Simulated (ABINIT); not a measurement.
# GaN: electron bands

GaN in the cubic space group F4̄3m; a = 4.507 Å. The bands below were calculated in ABINIT with the LDA functional (a plane-wave cutoff of 980 eV). Dots are the computed points. Zero is the top of the valence band.

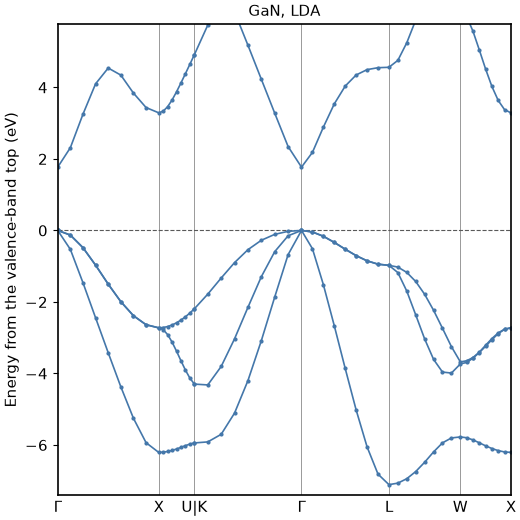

Both band edges lie at Γ on this path. The smallest gap on the path, 1.77 eV, is a vertical one to within 0.01 eV. The top valence bands (3 of them) reach down to −7.1 eV. Gaps from LDA tend to fall short of measured ones, often by a third or more.

| point | highest filled (eV) | lowest empty (eV) | difference (eV) |
| --- | --- | --- | --- |
| Γ | 0.00 | 1.77 | 1.77 |
| X | −2.72 | 3.29 | 6.01 |
| U | −2.19 | 4.92 | 7.11 |
| K | −2.19 | 4.92 | 7.11 |
| L | −0.98 | 4.56 | 5.54 |
| W | −3.68 | 6.14 | 9.82 |

Some of these levels lie outside the frame of the plot.

Measured cost of this study's runs, whether or not they are used above (ABINIT, LDA, GaN, 2 atoms, cutoff 36 Ha), all on 1 thread of Arm Neoverse V1, shared host:

| run | k-mesh | wall time |
| --- | --- | --- |
| SCF | 8×8×8 | 23 s |
| bands | – | 19 s |

Each time is that of one step. Some steps read the files of earlier runs, which need not all be listed here.
